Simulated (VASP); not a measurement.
# Gap of BiPbIO2, level by level, part 2 of 4

Aim: the band gap of BiPbIO2 at many levels of theory on one cell, with the cost of each. LASPH is on for some levels and off for others; the table marks which. The start is a computed cell from the Materials Project.

VASP 6.6.1, plane waves and PAW; the level of theory is named at each step.

Still holding for the runs below: Spin-orbit coupling is off here; with elements this heavy it splits and shifts levels by tenths of an eV or more.

So far, least gap on mesh and path (eV): step 2 (bands, level LDA) 1.65.

## Step 3: Bands with PBEsol

This step: PBEsol; plane waves and PAW (Bi_d, Pb_d, I, O) (VASP 6.6.1).

PBEsol restores the gradient expansion of exchange and is tuned for the cells of solids.

Contents of INCAR:

```
SYSTEM = BiPbIO2
PREC = Accurate
ENCUT = 520
EDIFF = 1E-06
NELM = 100
ISMEAR = 0
SIGMA = 0.02
LREAL = .FALSE.
ALGO = Normal
GGA = PS
NBANDS = 39
LORBIT = 11
LWAVE = .FALSE.
LCHARG = .FALSE.
KPAR = 8
```

Contents of POSCAR:

```
BiPbIO2
1.0
   -2.0367310000      2.0367310000      6.9416400000
    2.0367310000     -2.0367310000      6.9416400000
    2.0367310000      2.0367310000     -6.9416400000
Bi Pb I O
1 1 1 2
Direct
    0.3342220000      0.3342220000      0.0000000000
    0.6595680000      0.6595680000      0.0000000000
    0.9933470000      0.9933470000      0.0000000000
    0.7564310000      0.2564310000      0.5000000000
    0.2564310000      0.7564310000      0.5000000000
```

Contents of KPOINTS:

```
Automatic mesh
0
Gamma
5 5 5
0 0 0
```

Contents of KPOINTS_OPT:

```
Line mode
16
Line-mode
Reciprocal
  0.00000000   0.00000000   0.00000000 GAMMA
 -0.50000000   0.50000000   0.00000000 X

 -0.50000000   0.50000000   0.00000000 X
 -0.50000000   0.50000000  -0.04304405 Y

 -0.50000000   0.50000000  -0.04304405 Y
 -0.27152203   0.27152203  -0.27152203 S

 -0.27152203   0.27152203  -0.27152203 S
  0.00000000   0.00000000   0.00000000 GAMMA

  0.00000000   0.00000000   0.00000000 GAMMA
  0.50000000   0.50000000  -0.50000000 Z

  0.50000000   0.50000000  -0.50000000 Z
  0.27152203   0.72847797  -0.72847797 S1

  0.27152203   0.72847797  -0.72847797 S1
  0.00000000   0.50000000  -0.50000000 N

  0.00000000   0.50000000  -0.50000000 N
 -0.25000000   0.75000000  -0.25000000 P

 -0.25000000   0.75000000  -0.25000000 P
  0.04304405   0.95695595  -0.50000000 Y1

  0.04304405   0.95695595  -0.50000000 Y1
  0.50000000   0.50000000  -0.50000000 Z

 -0.50000000   0.50000000   0.00000000 X
 -0.25000000   0.75000000  -0.25000000 P
```

The projector-augmented-wave data sets are Bi_d, Pb_d, I and O (PBE family, release 64).

On the command line:

```
$ mpirun -np 8 vasp_std
```

Output:

```text
[banner, memory and clock lines left out]
running    8 mpi-ranks, on    1 nodes
 distrk:  each k-point on    1 cores,    8 groups
 distr:  one band on    1 cores,    1 groups

 POSCAR found type information on POSCAR BiPbI O
 POSCAR found :  4 types and       5 ions
 [... a notice as in an earlier step ...]

 [... a notice as in an earlier step ...]

 LDA part: xc-table for (Slater+PW92), standard interpolation
 POSCAR, INCAR and KPOINTS ok, starting setup
 FFT: planning ... GRIDC
 FFT: planning ... GRID_SOFT
 FFT: planning ... GRID
 WAVECAR not read
 entering main loop
       N       E                     dE             d eps       ncg     rms          rms(c)
DAV:   1     0.538771583104E+03    0.53877E+03   -0.22093E+04  1404   0.135E+03
DAV:   2     0.453609129182E+02   -0.49341E+03   -0.45470E+03  1426   0.397E+02
DAV:   3    -0.263282511737E+02   -0.71689E+02   -0.68872E+02  1718   0.157E+02
DAV:   4    -0.299331748847E+02   -0.36049E+01   -0.35847E+01  1681   0.372E+01
DAV:   5    -0.300860971160E+02   -0.15292E+00   -0.15290E+00  1969   0.801E+00    0.116E+01
DAV:   6    -0.263004313603E+02    0.37857E+01   -0.10509E+01  2128   0.366E+01    0.578E+00
DAV:   7    -0.260718511763E+02    0.22858E+00   -0.22333E+00  1785   0.930E+00    0.276E+00
DAV:   8    -0.260443663635E+02    0.27485E-01   -0.55963E-01  1651   0.358E+00    0.904E-01
DAV:   9    -0.260356897532E+02    0.86766E-02   -0.19097E-02  2129   0.134E+00    0.325E-01
DAV:  10    -0.260368791862E+02   -0.11894E-02   -0.70653E-03  1803   0.644E-01    0.155E-01
DAV:  11    -0.260367070575E+02    0.17213E-03   -0.10363E-03  2201   0.235E-01    0.389E-02
DAV:  12    -0.260367210305E+02   -0.13973E-04   -0.16948E-04  1789   0.807E-02    0.281E-02
DAV:  13    -0.260367196385E+02    0.13920E-05   -0.26885E-05  2065   0.275E-02    0.755E-03
DAV:  14    -0.260367199912E+02   -0.35264E-06   -0.14704E-06  1324   0.960E-03
   1 F= -.26036720E+02 E0= -.26036720E+02  d E =-.842602E-12
 Start KPOINTS_OPT (optional k-point list driver)
k-point batch [1-18\176]
       N       E                     dE             ncg
DAV:   1     0.430863350693E+04   -0.13776E+05     1418
DAV:   2    -0.436455779778E+04   -0.86732E+04     1434
DAV:   3    -0.559617820648E+04   -0.12316E+04     1692
DAV:   4    -0.565902584844E+04   -0.62848E+02     1657
DAV:   5    -0.566163750306E+04   -0.26117E+01     2052
DAV:   6    -0.566170318335E+04   -0.65680E-01     1817
DAV:   7    -0.566170574802E+04   -0.25647E-02     2100
DAV:   8    -0.566170577677E+04   -0.28752E-04     1769
DAV:   9    -0.566170577740E+04   -0.62966E-06     1108
[...]
k-point batch [163-176\176]
       N       E                     dE             ncg
DAV:   1     0.728006721713E+04   -0.20400E+05     1092
DAV:   2     0.666227947210E+03   -0.66138E+04     1108
DAV:   3    -0.273344319186E+03   -0.93957E+03     1357
DAV:   4    -0.319002473751E+03   -0.45658E+02     1288
DAV:   5    -0.320955982439E+03   -0.19535E+01     1642
DAV:   6    -0.320998000197E+03   -0.42018E-01     1384
DAV:   7    -0.320999561208E+03   -0.15610E-02     1650
DAV:   8    -0.320999584970E+03   -0.23762E-04     1376
DAV:   9    -0.320999585501E+03   -0.53154E-06      834
```

Run time: 5.9 min. Hardware: 8 MPI ranks of AMD EPYC 7R43, shared host; peak memory 3.4 GiB.

OUTCAR, selected parts (step 3):

```text
The static configuration has the point symmetry C_4v.

 Found     18 irreducible k-points:

   NELECT =      48.0000    total number of electrons

 E-fermi :   4.6134

 k-point     1 :       0.0000    0.0000    0.0000
  band No.  band energies     occupation
    ...
     20       3.0502      2.00000
     21       3.0502      2.00000
     22       4.0378      2.00000
     23       4.0378      2.00000
     24       4.0812      2.00000
     25       6.2325      0.00000
     26       8.9661      0.00000
     27       9.6654      0.00000
     28       9.6654      0.00000
     29      10.6072      0.00000
    ...

 k-point     2 :       0.2000    0.0000    0.0000
  band No.  band energies     occupation
    ...
     20       2.8163      2.00000
     21       3.2345      2.00000
     22       3.7425      2.00000
     23       4.1852      2.00000
     24       4.2876      2.00000
     25       7.1693      0.00000
     26       8.4658      0.00000
     27       9.1044      0.00000
     28       9.5320      0.00000
     29      10.3229      0.00000
    ...

  Total       -2.5036455     -2.5036455     -2.0405994      0.0000000      0.0000000     -0.0000000
  in kB      -34.8252302    -34.8252302    -28.3843474      0.0000000      0.0000000     -0.0000000
  external PRESSURE =     -32.6782692 kB  Pullay stress =       0.0000000 kB

 POSITION                                       TOTAL-FORCE (eV/Angst)
 -----------------------------------------------------------------------------------
      0.00000      0.00000      4.64010         0.000000      0.000000     -0.333730
      0.00000      0.00000      9.15697         0.000000      0.000000      0.369763
      0.00000      0.00000     13.79091        -0.000000     -0.000000     -0.083752
     -0.00000      2.03673      3.56010        -0.000000     -0.000000      0.023860
      2.03673     -0.00000      3.56010        -0.000000     -0.000000      0.023860
 -----------------------------------------------------------------------------------
    total drift:                               -0.000000     -0.000000      0.000374

  FREE ENERGIE OF THE ION-ELECTRON SYSTEM (eV)
  ---------------------------------------------------
  free  energy   TOTEN  =       -26.0367199912 eV

  energy  without entropy=      -26.0367199912  energy(sigma->0) =      -26.03671999

 total charge
# of ion       s       p       d       tot
------------------------------------------
    1        1.607   0.897  10.006  12.510
    2        1.456   0.482   9.861  11.799
    3        1.507   2.773   0.010   4.290
    4        1.572   3.356   0.000   4.928
    5        1.572   3.356   0.000   4.928
--------------------------------------------------
tot          7.714  10.863  19.877  38.454

[... 8 parts as in an earlier step ...]

[... 5 further parts left out ...]
```

The PAW data sets were made with PBE, which is usual practice but a small mismatch for other functionals. At this level the cell is under a tension of 3.3 GPa, so at these settings it is away from equilibrium.

This step gave:

* free energy (TOTEN): -26.04 eV
* Fermi energy: 4.613 eV
* pressure: -3.268 GPa
* least gap on mesh and path: 1.674 eV
* least direct gap on mesh and path: 2.075 eV

Electronic bands along the path, in eV, zero at the valence-band top; v1 is the highest filled band, c1 the lowest empty one:

```tsv
point	v4	v3	v2	v1	c1	c2	c3	c4
Γ	-1.51	-0.52	-0.52	-0.48	1.67	4.41	5.11	5.11
X	-1.70	-1.19	-0.95	-0.62	1.97	3.65	4.13	4.27
Y	-1.68	-1.24	-1.04	-0.66	2.11	3.72	4.10	4.28
S	-1.62	-0.89	-0.13	-0.06	3.50	4.05	4.96	5.17
Γ	-1.51	-0.52	-0.52	-0.48	1.67	4.41	5.11	5.11
Z	-1.34	-0.41	-0.39	-0.39	1.78	3.83	4.25	4.25
S1	-1.62	-0.89	-0.13	-0.06	3.50	4.05	4.96	5.17
N	-1.28	-1.04	-0.19	-0.06	3.41	4.12	4.92	5.07
P	-1.93	-1.19	-1.01	-0.62	2.58	2.58	4.14	5.43
Y1	-1.68	-1.24	-1.04	-0.66	2.11	3.72	4.10	4.28
Z	-1.34	-0.41	-0.39	-0.39	1.78	3.83	4.25	4.25
jump to X	-1.70	-1.19	-0.95	-0.62	1.97	3.65	4.13	4.27
P	-1.93	-1.19	-1.01	-0.62	2.58	2.58	4.14	5.43
```

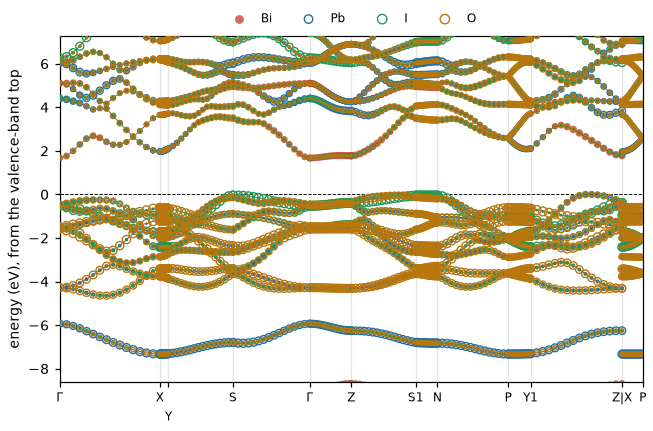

Electronic bands along the path; dots are coloured as in the legend, and their area grows with the weight.

Force by atom:

```tsv
atom	x (eV/Å)	y (eV/Å)	z (eV/Å)	size
Bi1	0.000	0.000	-0.334	0.334
Pb2	0.000	0.000	0.370	0.370
I3	0.000	0.000	-0.084	0.084
O4	0.000	0.000	0.024	0.024
O5	0.000	0.000	0.024	0.024
```

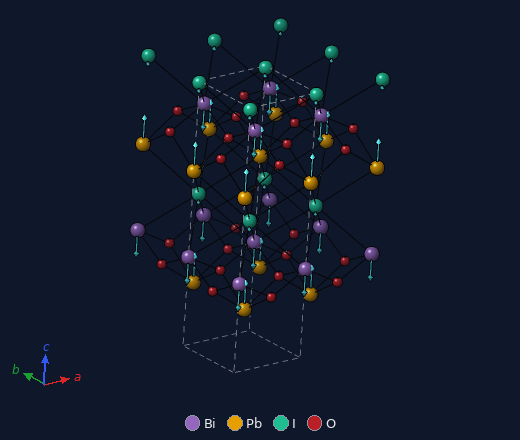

Force as arrows, the longest 0.370 eV/Å. 2×2×1 conventional cells are drawn. Some periodic images of atoms are drawn too.

The gap is 1.67 eV, indirect. Against LDA that is +0.02 eV; the cost is about the same.

## Step 4: Bands with r2SCAN

This step: r2SCAN; plane waves and PAW (Bi_d, Pb_d, I, O) (VASP 6.6.1).

r2SCAN adds the kinetic-energy density, costs more than a GGA and is run with LASPH.

INCAR, as its differences from that of step 3:

```diff
@@ -9,3 +9,4 @@
 ALGO = Normal
-GGA = PS
+METAGGA = R2SCAN
+LASPH = .TRUE.
 NBANDS = 39
```

POSCAR is that of step 3.

KPOINTS is that of step 3.

KPOINTS_OPT is that of step 3.

On the command line:

```
$ mpirun -np 8 vasp_std
```

Output:

```text
[banner, memory and clock lines left out]
running    8 mpi-ranks, on    1 nodes
[...]
[... a notice as in an earlier step ...]

 [... a notice as in an earlier step ...]

 LDA part: xc-table for (None), standard interpolation
 POSCAR, INCAR and KPOINTS ok, starting setup
[...]
entering main loop
       N       E                     dE             d eps       ncg     rms          rms(c)
DAV:   1     0.413337810941E+03    0.41334E+03   -0.22617E+04  1404   0.138E+03
DAV:   2    -0.963331953063E+02   -0.50967E+03   -0.46980E+03  1419   0.406E+02
DAV:   3    -0.170290274582E+03   -0.73957E+02   -0.71040E+02  1726   0.162E+02
DAV:   4    -0.174021089455E+03   -0.37308E+01   -0.37108E+01  1673   0.382E+01
[...]
DAV:  13    -0.157331739252E+03    0.10509E-05   -0.92647E-05  1931   0.530E-02    0.189E-02
DAV:  14    -0.157331750022E+03   -0.10770E-04   -0.15236E-05  1753   0.318E-02    0.129E-02
DAV:  15    -0.157331749985E+03    0.36424E-07   -0.24458E-06  1513   0.107E-02
   1 F= -.15733175E+03 E0= -.15733175E+03  d E =-.933759E-44
 Start KPOINTS_OPT (optional k-point list driver)
k-point batch [1-18\176]
       N       E                     dE             ncg
DAV:   1     0.426741317287E+04   -0.13817E+05     1418
DAV:   2    -0.476125742018E+04   -0.90287E+04     1434
DAV:   3    -0.604842345139E+04   -0.12872E+04     1685
DAV:   4    -0.611244799634E+04   -0.64025E+02     1664
DAV:   5    -0.611522733336E+04   -0.27793E+01     2132
DAV:   6    -0.611527868129E+04   -0.51348E-01     1832
DAV:   7    -0.611528052409E+04   -0.18428E-02     2124
DAV:   8    -0.611528055189E+04   -0.27800E-04     1832
DAV:   9    -0.611528055254E+04   -0.64982E-06     1092
[...]
k-point batch [163-176\176]
       N       E                     dE             ncg
DAV:   1     0.724362197757E+04   -0.20436E+05     1092
DAV:   2     0.349135324641E+03   -0.68945E+04     1116
DAV:   3    -0.626198881118E+03   -0.97533E+03     1348
DAV:   4    -0.672007288233E+03   -0.45808E+02     1296
DAV:   5    -0.674041525183E+03   -0.20342E+01     1672
DAV:   6    -0.674084519295E+03   -0.42994E-01     1424
DAV:   7    -0.674085470994E+03   -0.95170E-03     1664
DAV:   8    -0.674085495337E+03   -0.24342E-04     1416
DAV:   9    -0.674085495868E+03   -0.53076E-06      921
```

The job ended after 24 min (8 MPI ranks; peak memory 4.2 GiB; 3.2 h of CPU time).

From OUTCAR (step 4):

```text
  Total       -1.4971943     -1.4971943     -1.0613777      0.0000000      0.0000000      0.0000000
  in kB      -20.8256858    -20.8256858    -14.7635614      0.0000000      0.0000000      0.0000000
  external PRESSURE =     -18.8049776 kB  Pullay stress =       0.0000000 kB

 POSITION                                       TOTAL-FORCE (eV/Angst)
 -----------------------------------------------------------------------------------
      0.00000      0.00000      4.64010        -0.000000     -0.000000     -0.468554
      0.00000      0.00000      9.15697         0.000000      0.000000      0.378633
      0.00000      0.00000     13.79091         0.000000      0.000000     -0.053687
     -0.00000      2.03673      3.56010         0.000000      0.000000      0.071804
      2.03673     -0.00000      3.56010         0.000000      0.000000      0.071804
 -----------------------------------------------------------------------------------
    total drift:                                0.000001      0.000001     -0.000610

  FREE ENERGIE OF THE ION-ELECTRON SYSTEM (eV)
  ---------------------------------------------------
  free  energy   TOTEN  =      -157.3317499854 eV

  energy  without entropy=     -157.3317499854  energy(sigma->0) =     -157.33174999

[... 2 parts as in an earlier step ...]

[... 1 further part left out ...]
[key lines of the parts left out:]
E-fermi :   4.6089
```

The electronic bands at the labelled points (eV, zero at the valence-band top; v1 is the highest filled band, c1 the lowest empty one):

```tsv
point	v4	v3	v2	v1	c1	c2	c3	c4
Γ	-1.60	-0.55	-0.55	-0.45	2.11	4.89	5.61	5.61
X	-1.77	-1.26	-1.02	-0.73	2.43	4.13	4.64	4.73
Y	-1.74	-1.30	-1.10	-0.77	2.56	4.19	4.61	4.75
S	-1.66	-0.95	-0.14	-0.10	4.02	4.50	5.45	5.67
Γ	-1.60	-0.55	-0.55	-0.45	2.11	4.89	5.61	5.61
Z	-1.35	-0.43	-0.43	-0.40	2.22	4.35	4.73	4.73
S1	-1.66	-0.95	-0.14	-0.10	4.02	4.50	5.45	5.67
N	-1.31	-1.12	-0.20	-0.10	3.93	4.57	5.41	5.58
P	-1.96	-1.26	-1.07	-0.73	3.03	3.03	4.65	5.94
Y1	-1.74	-1.30	-1.10	-0.77	2.56	4.19	4.61	4.75
Z	-1.35	-0.43	-0.43	-0.40	2.22	4.35	4.73	4.73
jump to X	-1.77	-1.26	-1.02	-0.73	2.43	4.13	4.64	4.73
P	-1.96	-1.26	-1.07	-0.73	3.03	3.03	4.65	5.94
```

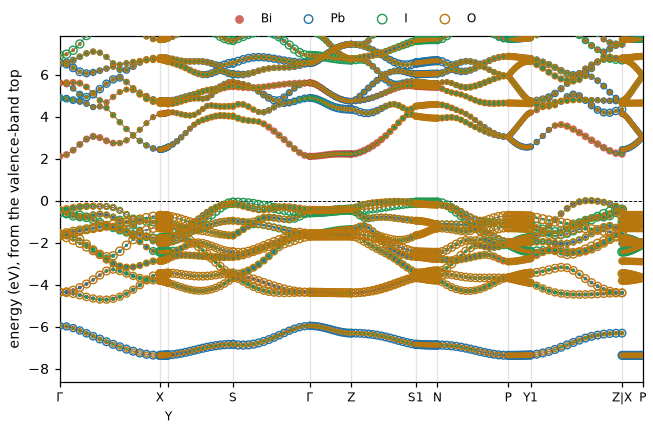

Electronic bands along the path; dots are coloured as in the legend, and their area grows with the weight.

The gap is 2.11 eV, indirect. Against LDA that is +0.45 eV; this run took 4.1 times the core time.

## Step 5: Bands with TB-mBJ

This step: TB-mBJ; plane waves and PAW (Bi_d, Pb_d, I, O) (VASP 6.6.1).

TB-mBJ is a local potential fitted to gaps: it costs far less than a hybrid but gives no energy.

INCAR, as its differences from that of step 4:

```diff
@@ -4,3 +4,3 @@
 EDIFF = 1E-06
-NELM = 100
+NELM = 150
 ISMEAR = 0
@@ -9,3 +9,3 @@
 ALGO = Normal
-METAGGA = R2SCAN
+METAGGA = MBJ
 LASPH = .TRUE.
```

POSCAR is that of step 4.

KPOINTS is that of step 4.

KPOINTS_OPT is that of step 4.

On the command line:

```
$ mpirun -np 8 vasp_std
```

Output:

```text
[... set-up lines as in an earlier step ...]
 entering main loop
       N       E                     dE             d eps       ncg     rms          rms(c)
DAV:   1     0.325752957542E+04    0.32575E+04   -0.22181E+04  1404   0.135E+03
DAV:   2     0.276185086454E+04   -0.49568E+03   -0.45669E+03  1419   0.396E+02
DAV:   3     0.269013311086E+04   -0.71718E+02   -0.68921E+02  1719   0.157E+02
DAV:   4     0.268647842642E+04   -0.36547E+01   -0.36337E+01  1690   0.374E+01
[...]
DAV: 108     0.269393252021E+04   -0.38858E-05   -0.96472E-11   716   0.829E-05    0.159E-03
DAV: 109     0.269393252765E+04    0.74415E-05   -0.45232E-11   723   0.507E-05    0.158E-03
DAV: 110     0.269393252726E+04   -0.38597E-06   -0.44749E-11   716   0.373E-05
   1 F= 0.26939325E+04 E0= 0.26939325E+04  d E =-.118227E-12
 Start KPOINTS_OPT (optional k-point list driver)
k-point batch [1-18\176]
       N       E                     dE             ncg
DAV:   1     0.473498597791E+04   -0.13349E+05     1411
DAV:   2    -0.412230168233E+04   -0.88573E+04     1428
DAV:   3    -0.540491584061E+04   -0.12826E+04     1732
DAV:   4    -0.546955125178E+04   -0.64635E+02     1760
[...]
DAV:   8    -0.547286697447E+04   -0.48955E-04     2153
DAV:   9    -0.547286697699E+04   -0.25284E-05     1546
DAV:  10    -0.547286697728E+04   -0.28198E-06     1104
[...]
k-point batch [163-176\176]
       N       E                     dE             ncg
DAV:   1     0.761787684745E+04   -0.20062E+05     1092
DAV:   2     0.845566939491E+03   -0.67723E+04     1116
DAV:   3    -0.119550540309E+03   -0.96512E+03     1371
DAV:   4    -0.166048802086E+03   -0.46498E+02     1400
[...]
DAV:   8    -0.168263326578E+03   -0.59814E-04     1744
DAV:   9    -0.168263329113E+03   -0.25349E-05     1193
DAV:  10    -0.168263329359E+03   -0.24551E-06      856
```

It took 22 min on 8 MPI ranks; peak memory 3.7 GiB; 3 h of CPU time.

Parts of OUTCAR (step 5):

```text
  Total     -126.2715625   -126.2715625   -125.0620614      0.0000000      0.0000000      0.0000000
  in kB    -1756.4132777  -1756.4132777  -1739.5893475      0.0000000      0.0000000      0.0000000
  external PRESSURE =   -1750.8053010 kB  Pullay stress =       0.0000000 kB

 POSITION                                       TOTAL-FORCE (eV/Angst)
 -----------------------------------------------------------------------------------
      0.00000      0.00000      4.64010        -0.000000     -0.000000      0.195567
      0.00000      0.00000      9.15697         0.000000      0.000000     -0.748373
      0.00000      0.00000     13.79091         0.000000      0.000000      0.208720
     -0.00000      2.03673      3.56010        -0.000000     -0.000000      0.172043
      2.03673     -0.00000      3.56010        -0.000000     -0.000000      0.172043
 -----------------------------------------------------------------------------------
    total drift:                               -0.000157     -0.000157     -1.675932

  FREE ENERGIE OF THE ION-ELECTRON SYSTEM (eV)
  ---------------------------------------------------
  free  energy   TOTEN  =      2693.9325272644 eV

  energy  without entropy=     2693.9325272644  energy(sigma->0) =     2693.93252726

[... 2 parts as in an earlier step ...]

[... 1 further part left out ...]
[key lines of the parts left out:]
E-fermi :   5.0781
```

This functional is a potential without an energy, so its energies, forces and stress mean nothing and are not read.

Electronic bands along the path, in eV, zero at the valence-band top; v1 is the highest filled band, c1 the lowest empty one:

```tsv
point	v4	v3	v2	v1	c1	c2	c3	c4
Γ	-1.60	-0.63	-0.63	-0.29	2.54	5.29	5.83	5.84
X	-1.76	-1.29	-1.06	-0.88	2.84	4.38	4.90	4.96
Y	-1.67	-1.33	-1.12	-0.91	2.95	4.43	4.88	4.98
S	-1.58	-0.98	-0.25	-0.13	4.33	4.74	5.62	5.88
Γ	-1.60	-0.63	-0.63	-0.29	2.54	5.29	5.83	5.84
Z	-1.29	-0.54	-0.54	-0.36	2.71	4.85	5.03	5.04
S1	-1.58	-0.98	-0.25	-0.13	4.33	4.74	5.62	5.88
N	-1.26	-1.14	-0.25	-0.18	4.24	4.83	5.58	5.79
P	-1.70	-1.29	-1.10	-0.88	3.37	3.37	4.91	6.13
Y1	-1.68	-1.33	-1.12	-0.91	2.95	4.44	4.88	4.98
Z	-1.29	-0.54	-0.54	-0.36	2.71	4.85	5.03	5.04
jump to X	-1.76	-1.29	-1.06	-0.88	2.84	4.38	4.90	4.96
P	-1.70	-1.29	-1.10	-0.88	3.37	3.37	4.91	6.13
```

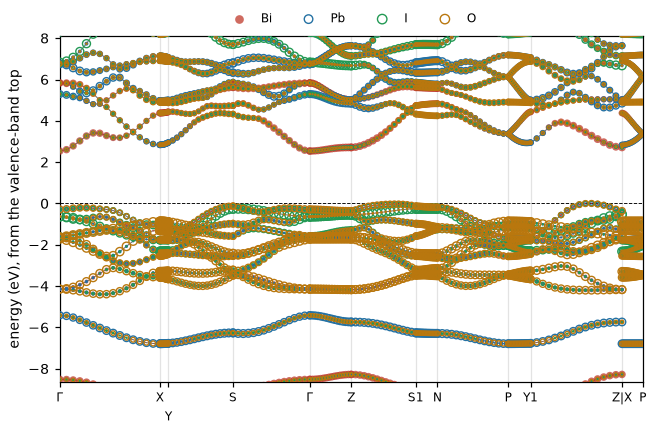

Electronic bands along the path; dots are coloured as in the legend, and their area grows with the weight.

The gap is 2.54 eV, indirect. Against LDA that is +0.89 eV; this run took 3.9 times the core time.

[end of part 2 of 4]

[Lines on the potential files, build, host, timing and source positions are cut from VASP's logs without a mark.]

[Logs are printed without paths, hosts, clocks, repeated set-up lines and the standing remarks that a program may print on its own settings, such as how far it seeks lower states.]

[Hosts, paths, dates, database ids (printed as entryN), source tags and the programs' standing remarks are cut or masked in the printed files.]

[A measured line is paired with the nearest computed mode of its activity, which favours agreement.]

[In band tables of VASP the shares of atoms and orbitals are scaled to a sum of 1 inside the atoms' spheres.]
